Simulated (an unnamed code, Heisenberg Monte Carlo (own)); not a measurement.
# LiMnN2: checking a spin model with pencil and paper

Given the computed couplings of LiMnN2, work out by hand what they imply, and check the program's own numbers.

Calculated with the unnamed code; PBEsol with U = 4 eV on Mn d; plane-wave spin-polarised DFT, collinear, default PAW files, exchange couplings from one run's states.

In doubt: couplings from runs with rigid moments are approximate, which bears on exchange couplings and what follows from them.

### 1. Starting point

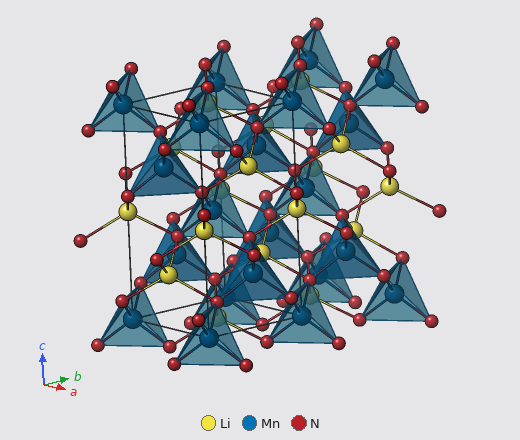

The starting structure, seen from a free direction (lithium yellow, manganese blue, nitrogen red). 1×2×1 cells are drawn. This picture shows the conventional cell, with its axes. Some periodic images of atoms are drawn too.

### 2. Given

Input file input.yaml:

```yaml
crystal:
  lattice:
    - [-2.2806903281, 2.2806903281, 4.1960619754]
    - [2.2806903281, -2.2806903281, 4.1960619754]
    - [2.2806903281, 2.2806903281, -4.1960619754]
  atoms:
    - { symbol: Li, position: [0.25, 0.75, 0.5] }
    - { symbol: Li, position: [0.5, 0.5, 0.0] }
    - { symbol: Mn, position: [0.75, 0.25, 0.5], spin: 2.1 }
    - { symbol: Mn, position: [0.0, 0.0, 0.0], spin: 2.1 }
    - { symbol: "N", position: [0.375, 0.943481, 0.068481] }
    - { symbol: "N", position: [0.875, 0.306519, 0.931519] }
    - { symbol: "N", position: [0.056519, 0.125, 0.431519] }
    - { symbol: "N", position: [0.693481, 0.625, 0.568481] }
magnetization:
  spin_polarized: true
kpoints:
  mp_grid: { grid: [8, 8, 8] }
  band_path:
    path:
      - [0.0, 0.0, 0.0]
      - [0.0, 0.0, 0.5]
      - [0.25, 0.25, 0.25]
      - [0.0, 0.5, 0.0]
      - [0.0, 0.0, 0.0]
      - [0.5, 0.5, -0.5]
      - [0.3238565237, 0.6761434763, -0.3238565237]
    npoints: 11
hamiltonian:
  xc: pbesol
  hubbard:
    sites: [{ species: Mn, l: d, u_eff: 4.0, starting_ns: occupation_matrices }]
    projectors: ortho-atomic
scf:
  occupations: { method: fermi_dirac, width: 0.1 }
  lower_state_search: "off"
output:
  write_bands: true
  eigenstates:
    nscf_kmesh: { grid: [10, 10, 10] }
    top_band: c56
    exchange_couplings: { magnetic: [{ species: Mn }] }
checkpoint:
  read: ground.run
```

Run with:

```sh
$ dft run input.yaml --threads 4 --pin off --max-ram 8192MiB --backend cpu --events-out ev --progress --plain --runs-dir out
```

Numbers of over 12 decimals in the logs are rounded to 6 here.

What it wrote:

```text
[...]
k-point 0 ↑: bands = [... 24 lower, 4.5847, 5.7025, 5.7025, 6.0956, 6.2358, 6.5234, 6.5234, 7.3592, ... 7 higher]
  k-point 1 ↑: bands = [... 24 lower, 4.6963, 5.0221, 5.9267, 6.1122, 6.1981, 6.5618, 7.1927, 7.7639, ... 7 higher]
  k-point 2 ↑: bands = [... 24 lower, 4.5024, 4.9887, 5.4606, 6.1583, 6.6812, 7.0519, 8.1024, 8.2163, ... 7 higher]
  k-point 58 ↓: bands = [... 24 lower, 5.9018, 5.9018, 8.8502, 8.8502, 10.1660, 10.1660, 10.2550, 10.2550, ... 7 higher]
Occupation matrices written to <dir>
[key lines of the parts left out:]
SCF converged after 13 iterations
Magnetization: 3.9994 μB (29.9997 up, 26.0003 down)
Free energy (F): -9652.680003 eV
Fermi energy:    7.623891 eV
```

Wall time 31 min (4 threads of Arm Neoverse V2, shared host); peak memory 3.1 GiB.

This run about the ferromagnetic state, at constrained moments, gave the couplings below. The convention is E = −Σ J_ij e_i·e_j over ordered pairs of unit vectors, so every pair counts twice and J > 0 favours parallel moments. The Mn atoms that carry the moments see the same couplings, so one of them stands for all; s is +1 for neighbours whose moment is parallel in this state and −1 for opposed ones.

```
distance (Å)  neighbours z   s  J (meV)
        3.10             4  +1     70.6
        4.56             4  +1    -3.98
        5.29             8  +1    -2.38
        5.51             8  +1    0.136
        6.45             4  +1     0.11
        6.69             4  +1   0.0431
        7.16             4  +1     -1.3
```

Shells beyond 7.16 Å are left out: from this cut on the running sum stays, over the next shells, within 2.5 % of the sum out to 11.6 Å, so closeness to the program's value is partly built in; the exercise shows the formula.

### 3. Mean-field temperature

Replace the neighbours of one spin by their thermal mean, ⟨e_j⟩ = s_j m ẑ. Since each pair enters the energy twice, the spin feels E = −h e_z with h = 2 J₀ m and J₀ = Σ z s J. A classical unit vector in this field has m = L(h/k_BT), and the Langevin function starts as L(x) ≈ x/3. A solution with m ≠ 0 first appears where 2 J₀/(3 k_BT) = 1.

| distance (Å) | z × s × J | term (meV) | running J₀ (meV) | 2 J₀/3k_B (K) |
| --- | --- | --- | --- | --- |
| 3.10 | 4 × (+1) × (70.6) | 282 | 282 | 2185 |
| 4.56 | 4 × (+1) × (-3.98) | -15.9 | 266 | 2062 |
| 5.29 | 8 × (+1) × (-2.38) | -19.0 | 247 | 1914 |
| 5.51 | 8 × (+1) × (0.136) | 1.09 | 249 | 1923 |
| 6.45 | 4 × (+1) × (0.11) | 0.44 | 249 | 1926 |
| 6.69 | 4 × (+1) × (0.0431) | 0.172 | 249 | 1928 |
| 7.16 | 4 × (+1) × (-1.3) | -5.2 | 244 | 1887 |

With k_B = 0.08617 meV/K: T = 2 × 243.9 / (3 × 0.08617) = 1887 K. The program, summing all shells, gives 1869 K.

### 4. A check against total energies

The energy of a collinear order is −Σ z s J a spin, with the signs s of that order. Summed by program over every pair out to 11.6 Å, against the free energies of self-consistent runs at a smearing of 0.1 eV (meV a magnetic atom, above «ferro ++»; q in fractions of the reciprocal vectors of the smallest cell):

| typed order | from the couplings | self-consistent | largest moment (μB) |
| --- | --- | --- | --- |
| antiferro q=(0,1/2,0) +−+− | 103 | 82.7 | 1.86 |
| antiferro q=(0,0,1/2) +−+− | 224 | 165 | 1.67 |
| antiferro q=(1/2,1/2,1/2) +−+− | 236 | 175 | 1.65 |
| antiferro q=(0,1/2,0) +−−+ | 379 | 250 | 1.50 |
| antiferro +− | 551 | 323 | 1.33 |

### 5. Results

| Quantity | Value |
| --- | --- |
| J₀ from the table | 244 meV |
| mean-field temperature by hand | 1887 K |
| mean-field temperature of the program | 1869 K |

**Reading.** The table gives J₀ = 244 meV and a mean-field temperature of 1887 K, 0.98 % from the program's value. Summed by distance, the neighbours at 3.10 Å support the order most, with 282 meV. The negative terms, 3 of 7, work against the order and lower J₀ by 40.2 meV together. The couplings miss the energies of the other orders by up to 71 %; leaving out the last 1 Å of pairs moves the sums by up to 0.548 meV. Fluctuations lower the estimate: 821 K by Tyablikov, 985 K by Monte Carlo (own code), smoothed heat-capacity peak and 1079 K by its susceptibility peak, against 1869 K in mean field.

To bear in mind: In sibling runs with other settings (the kind of rotation, Hund's J and double counting; 3 of 3 at rigid moments) the mean-field temperature, where this order stays the lowest by its couplings, runs from 1568 to 1695 K; it is not, or not firmly, in 1 (around mean field). This exercise is set only for crystals whose listed pairs give the program's mean-field value within 4 %, so that agreement is no test of the method. Temperatures are for classical spins of fixed length. The cell is a computed entry of a database, at its computed volume; whether it is the phase that this substance takes at low temperature was not checked, so the results belong to this structure alone. The program's own search for lower states was off in the run that this rests on.

[Logs and program files are shortened in this print: banners, set-up blocks, solver, clock and traceback lines can be left out without a mark of their own.]

[Logs are printed without paths, hosts, clocks, repeated set-up lines and the standing remarks that a program may print on its own settings, such as how far it seeks lower states.]

[Hosts, paths, dates, database ids (printed as entryN), source tags and the programs' standing remarks are cut or masked in the printed files.]

[Where a cell is said to come from a database of computed structures, the database is the Materials Project.]
